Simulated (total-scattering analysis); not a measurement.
# Heating diamond-type Ge: what happens to the pair distribution function

512 atoms of diamond-type Ge were heated step by step at zero pressure. The method: classical molecular dynamics, Tersoff potential (Tersoff, Phys. Rev. B 39, 5566 (1989)). On the left stands the X-ray G(r) at three temperatures, each an average over 5.2 ps, on the right the mean square displacement along one direction. The run at 3290 K is left out, neither a sound crystal nor a full liquid.

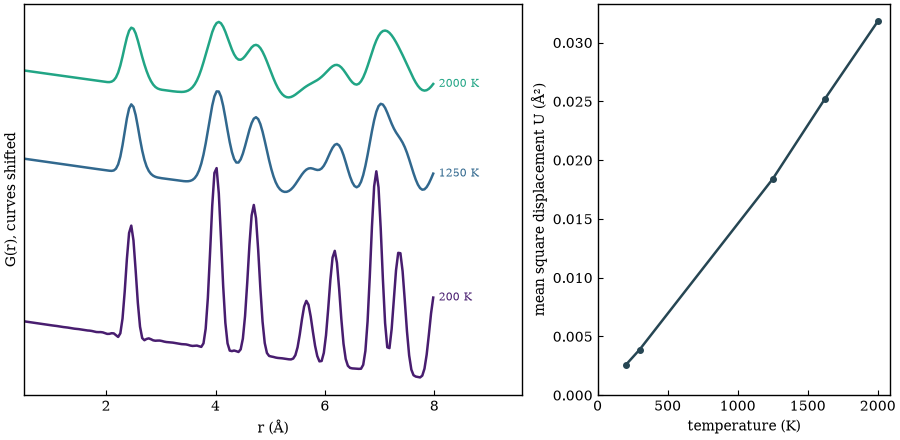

The peaks of G(r) are the distances between atoms; small ripples between them can come from the limited range of Q. Heating makes them wider and lower, since every atom swings further: U of Ge grows from 0.0026 Å² at 200 K to 0.032 Å² at 2000 K. Over that range T rises 10.0-fold and U 12.4-fold, more than in proportion, since the vibrations aren't quite harmonic. The motion is classical, so U goes to zero with the temperature; real atoms keep their zero-point motion. None of the runs shown melted in its few picoseconds. A small perfect crystal without a surface can be heated well beyond its melting point before it melts.

Values given without a source come from calculations.

Measured cost: 20 s on 1 thread of Arm Neoverse V2, shared host (LAMMPS, dynamics of 29007 steps in all, Ge, 512 atoms).
